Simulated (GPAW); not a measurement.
## How little is enough? Convergence of the optics of BAs

Numerical settings are varied one series at a time, to find where the response of BAs stops changing and what that costs.

Method: DFT, PBE, plane-wave PAW (GPAW data sets), scalar-relativistic, RPA, optical limit, in GPAW 26.7.0.

### 1. Starting point

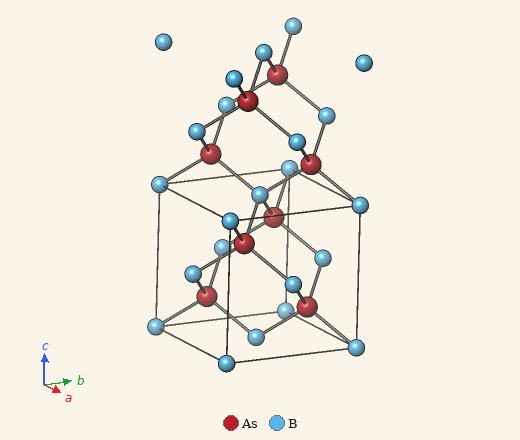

The starting structure, seen slightly off an axis (arsenic red, boron blue). 1×1×2 cells are drawn. This picture shows the conventional cell, with its axes. Bonds to atoms that aren't drawn are left out. Some periodic images of atoms are drawn too.

### 2. Ground state

The self-consistent density comes first; it also tells whether there is a gap, which decides the occupations and the need for a Drude term.

File gs.py:

```python
from ase import Atoms
from ase.dft.bandgap import bandgap
from gpaw import GPAW, PW, FermiDirac

atoms = Atoms(['As', 'B'],
              cell=[[0.000000000000, 2.388500000000, 2.388500000000],
                    [2.388500000000, 0.000000000000, 2.388500000000],
                    [2.388500000000, 2.388500000000, 0.000000000000]],
              scaled_positions=[[0.750000000000, 0.750000000000, 0.750000000000],
                                [0.000000000000, 0.000000000000, 0.000000000000]],
              pbc=[True, True, True])
atoms.calc = GPAW(mode=PW(500), xc='PBE', kpts={'size': (8, 8, 8), 'gamma': True},
                  occupations=FermiDirac(0.05), maxiter=150, txt='gs.txt')
print('energy (eV)', atoms.get_potential_energy())
print('Fermi level (eV)', atoms.calc.get_fermi_level())
print('valence electrons', atoms.calc.get_number_of_electrons())
print('gap (eV)', bandgap(atoms.calc, output=None)[0])
print('direct gap (eV)', bandgap(atoms.calc, direct=True, output=None)[0])
atoms.calc.write('gs.gpw')
```

Launch:

```bash
OMP_NUM_THREADS=1 python gs.py
```

Numbers of over 12 decimals in the logs are rounded to 6 here.

Output:

```text
__  _  _
 | _ |_)|_||  |
 |__||  | ||/\| - 26.7.0

Versions:
  Python: 3.12.14
  ASE:    3.29.0
  Numpy:  2.5.5
  Scipy:  1.18.1
  Libxc:  7.0.0

Input parameters:
  mode=PW(ecut=500.0),
  kpts=MonkhorstPack(size=(8, 8, 8), gamma=True),
  maxiter=150,
  occupations=Occupations(name='fermi-dirac', width=0.05, fixmagmom=False),
  xc=XC(name='PBE')

Diagonalizing LCAO Hamiltonian
Converting LCAO to pw mode

[...]
|          6 |        11.270 |     0.000 |
|          7 |        12.707 |     0.000 |

Gap: 1.198 eV
Transition (v -> c):
  (s=0, k=0, n=3, [0.00, 0.00, 0.00]) -> (s=0, k=12, n=4, [0.38, 0.38, 0.00])
Direct/indirect transitions are different
Direct gap: 3.293 eV
Transition at: (s=0, k=0, n=3, [0.00, 0.00, 0.00])

--- standard output ---
energy (eV) -11.392067
Fermi level (eV) 8.558514
valence electrons 8.0
gap (eV) 1.197699
direct gap (eV) 3.292756
[key lines of the parts left out:]
Converged in 8 steps
Free energy:     -11.392067
dipole moment: (-3.209793, -3.209793, -3.209793)  # |e|*Ang
```

Run time: 3.6 s. Hardware: 1 thread of Arm Neoverse V2, shared host; peak memory 0.12 GiB.

There is a gap, 1.20 eV on this mesh (points off the mesh can give less), so no carriers' term is needed.

### 3. Bands for the response

The response needs many more empty bands than the density does.

File nscf.py:

```python
from ase.dft.bandgap import bandgap
from gpaw import GPAW, FermiDirac

calc = GPAW('gs.gpw').fixed_density(kpts={'size': (12, 12, 12), 'gamma': True}, nbands=34, convergence={'bands': 28},
                                    occupations=FermiDirac(0.001), txt='nscf.txt')
print('gap (eV)', bandgap(calc, output=None)[0])
print('direct gap (eV)', bandgap(calc, direct=True, output=None)[0])
print('top band over the Fermi level (eV)', min(calc.get_eigenvalues(kpt=k)[27] for k in range(len(calc.get_ibz_k_points()))) - calc.get_fermi_level())
calc.write('full.gpw', mode='all')
```

Launch:

```bash
OMP_NUM_THREADS=1 python nscf.py
```

Output:

```text
Diagonalizing LCAO Hamiltonian
Converting LCAO to pw mode
convergence criteria:
- Maximum integral of absolute [eigenst]ate change: 4e-08 eV^2 / valence electron
maximum number of iterations: 150

SCF iterations
|iter     |      energy | eigst |  dens |
|iter:   1||             | +3.65 |       |
|iter:   2||             | +2.04 |       |
|iter:   3||             | +0.10 |       |
[...]
|iter:  10||             | -6.73 |       |
|iter:  11||             | -7.29 |       |
|iter:  12||             | -7.79c|       |
SCF steps: 12
  __  _  _
 | _ |_)|_||  |
 |__||  | ||/\| - 26.7.0

Versions:
  Python: 3.12.14
  ASE:    3.29.0
  Numpy:  2.5.5
  Scipy:  1.18.1
  Libxc:  7.0.0

Input parameters:
  mode=PW(ecut=500.0),
  convergence={'bands': 28},
  gpts=array([18, 18, 18]),
  kpts=MonkhorstPack(size=(12, 12, 12), gamma=True),
  maxiter=150,
  nbands=34,
  occupations=Occupations(name='fermi-dirac', width=0.001, fixmagmom=False),
  parallel={},
  xc=XC(name='PBE')

--- standard output ---
gap (eV) 1.190634
direct gap (eV) 3.292756
top band over the Fermi level (eV) 37.515663
```

Elapsed: 33 s, on 1 thread; peak memory 0.17 GiB.

### 4. Dielectric function, RPA

Transitions between filled and empty bands, summed over the zone, give the optical response, so mesh, band count and broadening shape it.

The induced potential is part of this response.

File df.py:

```python
from gpaw.response.df import DielectricFunction

df = DielectricFunction('full.gpw', frequencies={'type': 'nonlinear', 'domega0': 0.03, 'omega2': 8},
                        ecut=60,
                        eta=0.15,
                        nbands=28,
                        txt='df.txt')
for direction in ['x']:
    df.get_dielectric_function(xc='RPA', direction=direction, filename=f'df_{direction}.csv')
```

Launch:

```bash
OMP_NUM_THREADS=1 python df.py
```

Output:

```text
Using integrator: PointIntegrator
NonLinearFrequencyDescriptor(from 0.000 to 65.973 eV, 499 points)
Nonperiodic BCs:  [False False False]
Using integrator: PointIntegrator
NonLinearFrequencyDescriptor(from 0.000 to 65.973 eV, 499 points)
Nonperiodic BCs:  [False False False]

Calculating chi0 body with:
    Ground state adapter containing:
    Number of spins: 1
    Number of kpoints: 1728
    Number of irreducible kpoints: 72
    Number of completely occupied states: 4
    Number of partially occupied states: 4

    Linear response parametrization:
    q_c: [0.0, 0.0, 0.0]
[...]
Calculating chi0 optical extensions with:
    Ground state adapter containing:
    Number of spins: 1
    Number of kpoints: 1728
    Number of irreducible kpoints: 72
    Number of completely occupied states: 4
    Number of partially occupied states: 4

    Linear response parametrization:
    Number of frequency points: 499
    Planewave cutoff: 60.0
    Number of bands: 28
    Number of planewaves: 27
    Broadening (eta): 0.15
Integrating chi0 head and wings.

Symmetries of q_c:
    Direct symmetries (Uq -> q): 24
    Indirect symmetries (TUq -> q): 24
In total 48 allowed symmetries.

72 groups of equivalent kpoints. 95.833333% reduction.

Integral kind: spectral function wings
```

Wall time 3.8 s (1 thread); peak memory 0.21 GiB.

The Im ε, E ∥ x has structure finer than the step of the table below, so its rows give means over 1 eV, whole bins alone (the curve runs from 0 to 15.0 eV). Peaks (eV: height): 5.6: 31.0, 6.6: 21.3.

Values under the direct gap are tails of Lorentzian lines. Table of Im ε, E ∥ x by photon energy; means over each step:

```tsv
photon energy (eV)	Im ε, E ∥ x
1	0.0941
2	0.261
3	1.27
4	8.18
5	16.7
6	18.9
7	13.0
8	5.24
9	4.41
10	2.52
11	1.65
12	1.63
13	1.14
14	1.03
```

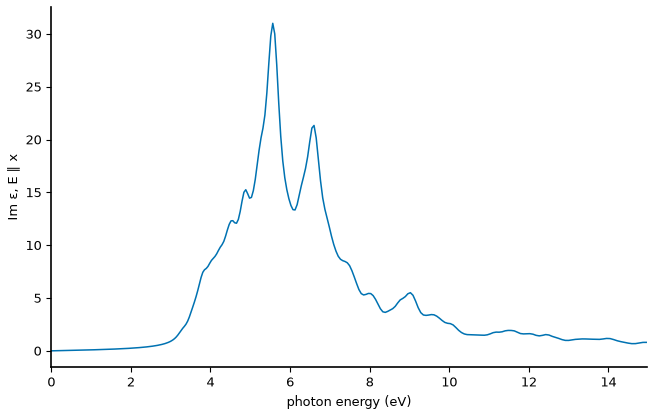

Im ε, E ∥ x, plotted against photon energy.

### 5. K-mesh of the sum at mesh points

A plain sum over mesh points converges slowly, because sharp features of the joint density of states are sampled at few places.

Edit df.py of step 4 so:

```diff
@@ -5,3 +5,3 @@
                         eta=0.15,
-                        nbands=28,
+                        nbands=20,
                         txt='df.txt')
```

Each run of this series follows a band step on its own mesh, and only the first axis is run.

```tsv
k-mesh of the sum at mesh points	electronic dielectric constant ε∞, mean over x, y and z (by symmetry where fewer were run)	against the last (%)	curve against the last (%)	time	memory (GiB)
5×5×5	12.01	+27.73	57.3	5 s	0.2
6×6×6	10.77	+14.62	43.9	6.4 s	0.2
9×9×9	9.576	+1.88	25.2	11 s	0.2
12×12×12	9.399	+0.00	0.0	37 s	0.21
```

The curve's departure is the area between Im ε of a run and of the last, over the area under the last, as far as both reach. Times are for 1 thread of Arm Neoverse V2, shared host, the bands' step included.

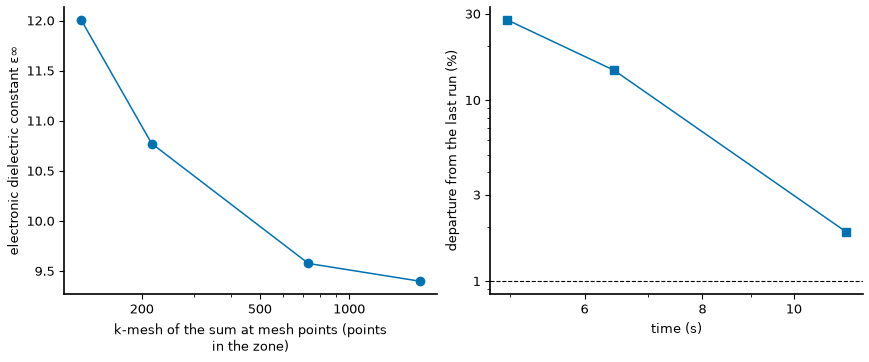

The result against the k-mesh of the sum at mesh points, and its departure from the last run against time; the dashed line marks 1 %.

The Im ε has structure finer than the step of the table below, so its rows give means over 1 eV, whole bins alone (the curve runs from 0 to 15.0 eV). Peaks (eV: height): 5×5×5 4.2: 29.9, 5.6: 62.0; 9×9×9 5.6: 36.1, 7.4: 16.2; 12×12×12 5.6: 31.0, 6.6: 21.3.

The runs together. The Im ε by photon energy; means over each step:

```tsv
photon energy (eV)	5×5×5	9×9×9	12×12×12
1	0.152	0.0991	0.0941
2	0.462	0.279	0.261
3	3.88	1.46	1.27
4	15.8	9.52	8.18
5	24.5	17.7	16.7
6	24.3	16.3	18.9
7	5.94	12.8	13.0
8	2.52	8.06	5.24
9	3.43	2.55	4.41
10	3.37	2.08	2.52
11	3.93	2.35	1.65
12	1.70	1.56	1.63
13	0.965	1.10	1.14
14	0.441	0.993	1.03
```

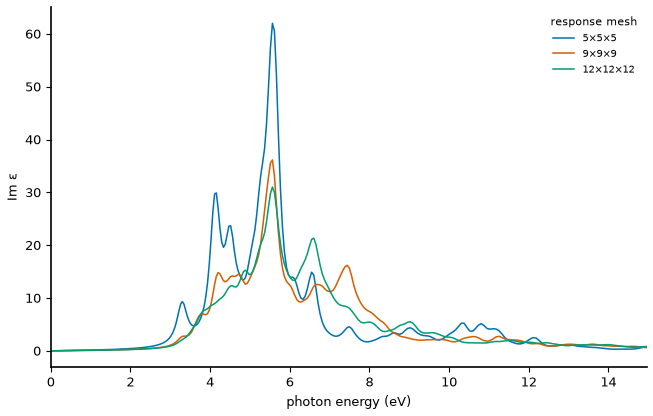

Im ε, plotted against photon energy.

The last two runs still differ by 1.9 %, so the k-mesh of the sum at mesh points isn't converged to 1 % within this series. The curve still moves by 25 % between the last two runs.

### 6. Number of bands

Each empty band adds transitions at higher energy and a little to the static response.

Edit df.py of step 5 so:

```diff
@@ -5,3 +5,3 @@
                         eta=0.15,
-                        nbands=20,
+                        nbands=6,
                         txt='df.txt')
```

The other runs of the series differ from it in this setting alone.

```tsv
number of bands	electronic dielectric constant ε∞, mean over x, y and z (by symmetry where fewer were run)	against the last (%)	time	memory (GiB)
6 bands	8.436	-10.25	35 s	0.2
8 bands	9.271	-1.36	35 s	0.2
11 bands	9.369	-0.32	35 s	0.2
18 bands	9.387	-0.13	36 s	0.21
28 bands	9.399	+0.00	37 s	0.21
```

Times are for 1 thread of Arm Neoverse V2, shared host, the bands' step included.

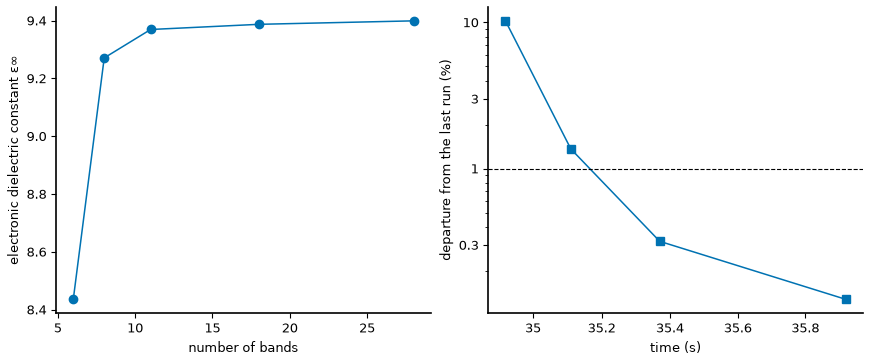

The result against the number of bands, and its departure from the last run against time; the dashed line marks 1 %.

The runs together. Table of Im ε by photon energy; read off at these points:

```tsv
photon energy (eV)	6 bands	11 bands	28 bands
0.0	0	0	0
0.5	0.0400	0.0428	0.0430
1.0	0.0855	0.0915	0.0918
1.5	0.144	0.154	0.155
2.0	0.232	0.248	0.249
2.5	0.389	0.419	0.420
3.0	0.823	0.906	0.909
3.5	3.30	3.53	3.54
4.0	8.03	8.38	8.41
4.5	11.5	12.1	12.2
5.0	14.0	14.4	14.5
```

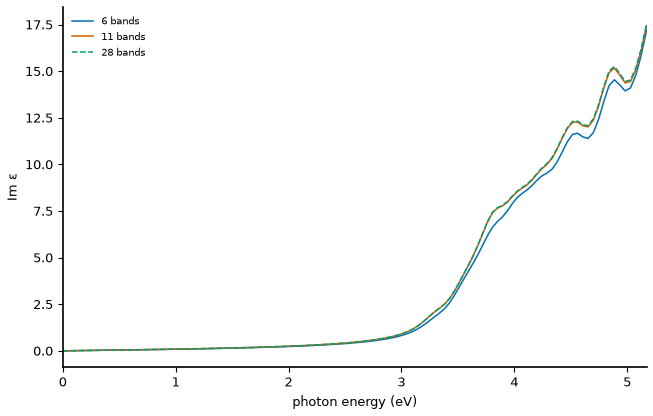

Im ε against photon energy.

From 11 bands on, the result stays within 1 % of the last run, at 96 % of its time.

### 7. Local-field cutoff

This series holds local fields. The dielectric matrix grows with this cutoff, and its cost grows faster.

File df.py:

```python
from gpaw.response.df import DielectricFunction

df = DielectricFunction('full.gpw', frequencies={'type': 'nonlinear', 'domega0': 0.03, 'omega2': 8},
                        ecut=10,
                        eta=0.15,
                        nbands=28,
                        txt='df.txt')
for direction in ['x']:
    df.get_dielectric_function(xc='RPA', direction=direction, filename=f'df_{direction}.csv')
```

The other runs of the series differ from it in this setting alone.

```tsv
local-field cutoff	electronic dielectric constant ε∞, mean over x, y and z (by symmetry where fewer were run)	against the last (%)	main peak (eV)	curve against the last (%)	time	memory (GiB)
10 eV	10.02	+10.27	5.54	13.8	36 s	0.2
20 eV	9.606	+5.75	5.55	10.4	37 s	0.2
40 eV	9.591	+5.58	5.55	10.2	37 s	0.2
60 eV	9.399	+3.47	5.57	6.0	37 s	0.21
100 eV	9.108	+0.26	5.58	0.5	37 s	0.27
150 eV	9.084	+0.00	5.58	0.0	39 s	0.48
```

Times are for 1 thread of Arm Neoverse V2, shared host, the bands' step included.

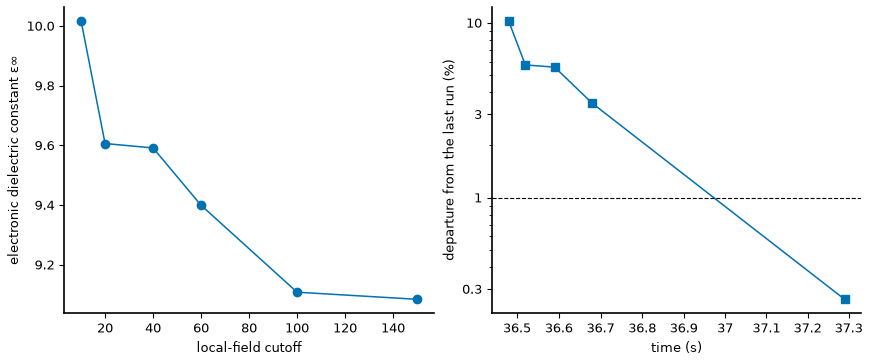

The result against the local-field cutoff, and its departure from the last run against time; the dashed line marks 1 %.

The Im ε has structure finer than the step of the table below, so its rows give means over 1 eV, whole bins alone (the curve runs from 0 to 15.0 eV). Peaks (eV: height): 10 eV 5.6: 33.9, 6.5: 22.9; 60 eV 5.6: 31.0, 6.6: 21.3; 150 eV 5.6: 29.1, 6.6: 21.4.

The runs together. Im ε against photon energy; means over each step:

```tsv
photon energy (eV)	10 eV	60 eV	150 eV
1	0.103	0.0941	0.0881
2	0.287	0.261	0.243
3	1.39	1.27	1.17
4	9.00	8.18	7.43
5	19.3	16.7	15.2
6	20.4	18.9	18.3
7	12.9	13.0	13.4
8	5.26	5.24	5.49
9	4.43	4.41	4.58
10	2.40	2.52	2.72
11	1.69	1.65	1.72
12	1.60	1.63	1.71
13	1.13	1.14	1.20
14	1.01	1.03	1.07
```

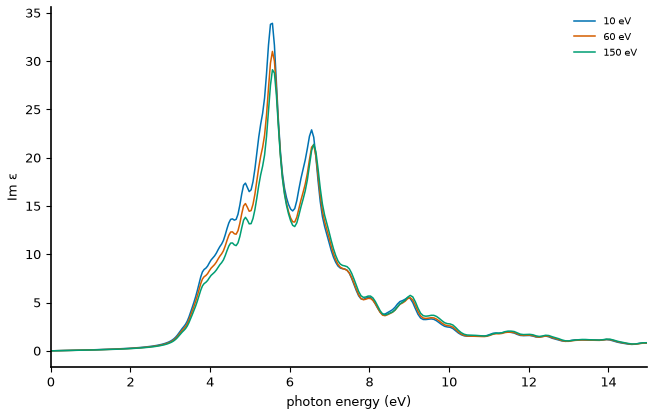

Im ε against photon energy.

From 100 eV on, the result stays within 1 % of the last run, at 95 % of its time. The whole curve is within 5 % from 100 eV on. The first run holds no local fields at all, since the cutoff lies under the shortest reciprocal vector.

### 8. Summary of results

```json
{
  "k-mesh of the sum at mesh points": "not converged (9.399, 37 s)",
  "number of bands": "11 bands (9.369, 35 s)",
  "local-field cutoff": "100 eV (9.108, 37 s)"
}
```

**Reading.** Settings that hold the static response within 1 %: local-field cutoff: 100 eV; number of bands: 11 bands. Not converged here: k-mesh of the sum at mesh points. The static response is most sensitive to the k-mesh of the sum at mesh points, where the cheapest run is off by 27.7 %. For the whole curve within 5 %: local-field cutoff: 100 eV. Converging each setting alone doesn't prove that they hold together. Convergence concerns the numerics only. Excitons and phonon-assisted transitions are missing; PBE gaps are as a rule too small, which pulls the onset down and ε∞ up. The sum runs over mesh points, so small or evenly spaced maxima can still be ripples of the mesh.

[Machine, clock and banner lines and Python warnings are left out of the logs.]

[Logs are printed without paths, hosts, clocks, repeated set-up lines and the standing remarks that a program may print on its own settings, such as how far it seeks lower states.]

[Hosts, paths, dates, database ids (printed as entryN), source tags and the programs' standing remarks are cut or masked in the printed files.]
